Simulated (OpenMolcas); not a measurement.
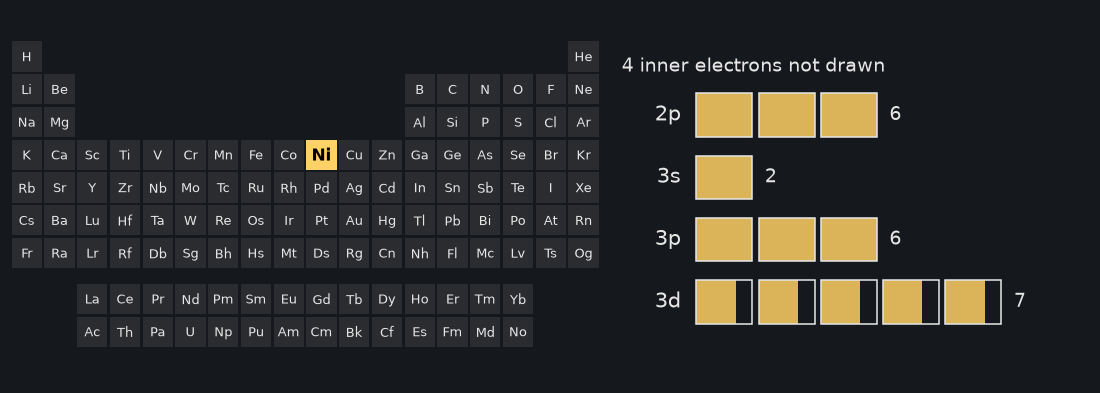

**Figure 1.** Left, the place of nickel in the periodic table; right, the outer shells of the leading configuration of the lowest level: a box for each of the 2l + 1 orbitals, shaded by the share of the shell that is filled, with the electron count at the right.

## Multiconfigurational calculation: Ni³⁺ (part 1 of 2)

System: Ni³⁺, among 4 point charges of −2.5 e at 1.82 Å, tetrahedron (Td), whose field is part of the energies.
Method: state-averaged CASSCF, active space 7 electrons in the shell 3d, basis ANO-RCC-VTZP, DKH2 scalar Hamiltonian, spin-orbit coupling by RASSI with atomic mean-field integrals (OpenMolcas).

## The input
```
&GATEWAY
Coord
1

Ni 0.0 0.0 0.0
Basis=ANO-RCC-VTZP
Group=NoSym
NoMove
AngMom=0.0 0.0 0.0
AMFI
XField
4 Angstrom 0
1.050777 1.050777 1.050777 -2.500000
1.050777 -1.050777 -1.050777 -2.500000
-1.050777 1.050777 -1.050777 -2.500000
-1.050777 -1.050777 1.050777 -2.500000
&SEWARD
&RASSCF
FileOrb=start.orb
Symmetry=1
Spin=4
nActEl=7 0 0
Inactive=9
Ras2=5
CIRoot=10 10 1
SDav=10
CIMx=300
Iter=120 100
PrWF=0.3
OrbListing=Nothing
MaxOrb=0
>>> COPY $Project.JobIph JOB001
&RASSCF
FileOrb=start.orb
Symmetry=1
Spin=2
nActEl=7 0 0
Inactive=9
Ras2=5
CIRoot=40 40 1
SDav=40
CIMx=300
Iter=120 100
PrWF=0.3
OrbListing=Nothing
MaxOrb=0
>>> COPY $Project.JobIph JOB002
&RASSI
NrOfJobIphs=2 10 40
1 2 3 4 5 6 7 8 9 10
1 2 3 4 5 6 7 8 9 10 11 12 13 14 15 16 17 18 19 20 21 22 23 24 25 26 27
28 29 30 31 32 33 34 35 36 37 38 39 40
IphNames
JOB001
JOB002
EJob
SpinOrbit
DIPRint=1.0
SOCoupling=1000.0
Subsets=2
Property=9
'ANGMOM' 1 'ANGMOM' 2 'ANGMOM' 3 'MLTPL  1' 1 'MLTPL  1' 2 'MLTPL  1' 3
'AMFI' 1 'AMFI' 2 'AMFI' 3
SOProperty=3
'ANGMOM' 1 'ANGMOM' 2 'ANGMOM' 3
```

The file start.orb holds starting orbitals from an earlier step. A driver script formed the levels outside the program, from RASSI's spin-orbit matrix and the active-space energies, averaged over the components of each term or state.

Hardware: 1 CPU thread, shared host.

## The program's output (extracts)
```
--- SEWARD ---
Basis set label: NI.ANO-RCC...6S5P3D2F1G.

      Electronic valence basis set:
      ------------------
      Associated Effective Charge  28.000000 au
      Associated Actual Charge     28.000000 au
      Nuclear Model: Point charge

      Shell  nPrim  nBasis  Cartesian Spherical Contaminant
         s      21       6        X
         p      15       5        X
         d      10       3                 X
         f       6       2                 X
         g       4       1                 X
                  Relativistic Douglas-Kroll-Hess integrals:
                    - DKH order of Hamiltonian: 2
                    - DKH order of Properties : 0
                  Atomic mean-field integrals
--- RASSCF ---
Wave function specifications:
      -----------------------------

      Number of closed shell electrons          18
      Number of electrons in active shells       7
      Max number of holes in RAS1 space          0
      Max nr of electrons in RAS3 space          0
      Number of inactive orbitals                9
      Number of active orbitals                  5
      Number of secondary orbitals              45
      Spin quantum number                      1.5
      State symmetry                             1
Orbital specifications:
      -----------------------

      Symmetry species                           1
                                                 a
      Frozen orbitals                            0
      Inactive orbitals                          9
      Active orbitals                            5
      RAS1 orbitals                              0
      RAS2 orbitals                              5
      RAS3 orbitals                              0
      Secondary orbitals                        45
      Deleted orbitals                           0
      Number of basis functions                 59
      Number of CSFs                            10
      Number of root(s) required                10
      Iter CI   SX   CI       RASSCF       Energy    max ROT     max BLB   max BLB  Level Ln srch  Step   QN
          iter iter root      energy       change     param      element    value   shift minimum  type update
 Nr of preliminary CI iterations:   1
      Total energies have been shifted. Add                -1000.00 au
        1   1   12    0  -525.26369190    0.00E+00  -1.67E-01*  13  30 1  6.33E-01*  0.00   0.00    SX    NO
        2   1   13    0  -525.61982723   -3.56E-01*  4.69E-02    9  23 1  4.07E-01*  0.36   0.00    SX    NO
        3   1   13    0  -525.68866527   -6.88E-02*  4.17E-02    9  23 1 -1.86E-01*  0.09   0.00    SX    NO
        4   1   13    0  -525.70310689   -1.44E-02*  2.59E-02    9  23 1  1.31E-01*  0.25   0.00    SX    NO
        5   1   13    0  -525.71053429   -7.43E-03* -9.81E-03    9  23 1 -8.28E-02*  0.14   0.62    QN   YES
        6   1   10    0  -525.71527114   -4.74E-03* -3.59E-04    9  23 1 -2.27E-03*  0.18   1.02    QN   YES
        7   1    8    0  -525.71527476   -3.62E-06* -1.17E-04   11  18 1  1.70E-04*  0.18   1.10    QN   YES
        8   1    7    0  -525.71527488   -1.15E-07* -2.47E-05   11  21 1 -4.07E-05   0.18   1.20    QN   YES
        9   1    5    0  -525.71527488   -5.74E-09   1.09E-06    7  21 1  8.65E-06   0.18   1.05    QN   YES
      Convergence after  9 iterations
       10   1    5    0  -525.71527488   -5.09E-11   1.09E-06    6  17 1 -1.19E-06   0.18   1.05    QN   YES
      Natural orbitals and occupation numbers for root  1
      sym 1:   1.000000   1.000000   2.000000   1.000000   2.000000
      Natural orbitals and occupation numbers for root  2
      sym 1:   1.982671   1.000000   1.982671   1.017329   1.017329
      Natural orbitals and occupation numbers for root  3
      sym 1:   1.000000   1.808261   1.191739   1.191739   1.808261
::    RASSCF root number  1 Total energy:  -1525.75368075
::    RASSCF root number  2 Total energy:  -1525.74605418
::    RASSCF root number  3 Total energy:  -1525.74605418
::    RASSCF root number  4 Total energy:  -1525.74605418
::    RASSCF root number  5 Total energy:  -1525.74006821
::    RASSCF root number  6 Total energy:  -1525.74006821
::    RASSCF root number  7 Total energy:  -1525.74006821
::    RASSCF root number  8 Total energy:  -1525.64690031
::    RASSCF root number  9 Total energy:  -1525.64690031
::    RASSCF root number 10 Total energy:  -1525.64690031
--- RASSCF ---
Wave function specifications:
      -----------------------------

      Number of closed shell electrons          18
      Number of electrons in active shells       7
      Max number of holes in RAS1 space          0
      Max nr of electrons in RAS3 space          0
      Number of inactive orbitals                9
      Number of active orbitals                  5
      Number of secondary orbitals              45
      Spin quantum number                      0.5
      State symmetry                             1
Orbital specifications:
      -----------------------

      Symmetry species                           1
                                                 a
      Frozen orbitals                            0
      Inactive orbitals                          9
      Active orbitals                            5
      RAS1 orbitals                              0
      RAS2 orbitals                              5
      RAS3 orbitals                              0
      Secondary orbitals                        45
      Deleted orbitals                           0
      Number of basis functions                 59
      Number of CSFs                            40
      Number of root(s) required                40
      Iter CI   SX   CI       RASSCF       Energy    max ROT     max BLB   max BLB  Level Ln srch  Step   QN
          iter iter root      energy       change     param      element    value   shift minimum  type update
 Nr of preliminary CI iterations:   1
      Total energies have been shifted. Add                -1000.00 au
        1   1   11    0  -525.57342693    0.00E+00   5.47E-03   10  27 1 -1.55E-02*  0.18   0.00    SX    NO
        2   1   11    0  -525.57374012   -3.13E-04* -1.53E-03    7  21 1 -1.25E-02*  0.17   0.00    SX    NO
        3   1   11    0  -525.57378270   -4.26E-05* -1.32E-03    7  21 1  5.98E-03*  0.18   0.00    SX    NO
        4   1   10    0  -525.57379965   -1.70E-05* -8.37E-04    7  21 1 -4.49E-03*  0.17   0.00    SX    NO
        5   1   10    0  -525.57380716   -7.51E-06* -3.37E-04    7  21 1  2.93E-03*  0.18   0.60    LS   YES
        6   1    7    0  -525.57381341   -6.25E-06*  1.32E-05    7  21 1 -5.31E-05   0.17   1.00    QN   YES
        7   1    5    0  -525.57381342   -4.02E-09   5.20E-06    7  21 1 -1.18E-05   0.17   1.32    QN   YES
      Convergence after  7 iterations
        8   1    5    0  -525.57381342   -2.75E-10   5.20E-06    7  21 1  9.78E-07   0.17   1.32    QN   YES
      Natural orbitals and occupation numbers for root  1
      sym 1:   1.275642   1.651217   1.141853   1.207295   1.723994
      Natural orbitals and occupation numbers for root  2
      sym 1:   1.723994   1.140885   1.274674   1.209231   1.651217
      Natural orbitals and occupation numbers for root  3
      sym 1:   1.666524   1.255857   1.276648   1.271611   1.529360
::    RASSCF root number  1 Total energy:  -1525.64792392
::    RASSCF root number  2 Total energy:  -1525.64792392
::    RASSCF root number  3 Total energy:  -1525.64741304
::    RASSCF root number  4 Total energy:  -1525.64741304
::    RASSCF root number  5 Total energy:  -1525.64741304
::    RASSCF root number  6 Total energy:  -1525.64708462
::    RASSCF root number  7 Total energy:  -1525.64493612
::    RASSCF root number  8 Total energy:  -1525.64493612
::    RASSCF root number  9 Total energy:  -1525.64493612
::    RASSCF root number 10 Total energy:  -1525.61753093
::    RASSCF root number 11 Total energy:  -1525.61753093
::    RASSCF root number 12 Total energy:  -1525.61753093
::    RASSCF root number 13 Total energy:  -1525.61520887
::    RASSCF root number 14 Total energy:  -1525.61520887
::    RASSCF root number 15 Total energy:  -1525.61520887
::    RASSCF root number 16 Total energy:  -1525.61170153
::    RASSCF root number 17 Total energy:  -1525.61170153
::    RASSCF root number 18 Total energy:  -1525.61132718
::    RASSCF root number 19 Total energy:  -1525.61132718
::    RASSCF root number 20 Total energy:  -1525.61132718
::    RASSCF root number 21 Total energy:  -1525.61043848
::    RASSCF root number 22 Total energy:  -1525.61043848
::    RASSCF root number 23 Total energy:  -1525.61043848
::    RASSCF root number 24 Total energy:  -1525.60145383
::    RASSCF root number 25 Total energy:  -1525.60145383
::    RASSCF root number 26 Total energy:  -1525.60145383
::    RASSCF root number 27 Total energy:  -1525.59908875
::    RASSCF root number 28 Total energy:  -1525.59908875
::    RASSCF root number 29 Total energy:  -1525.51768862
::    RASSCF root number 30 Total energy:  -1525.51655475
```

(Continued in part 2.) Outcome of the run: converged.

The OpenMolcas run behind this needed 12 s of wall time on one thread (processor not recorded).
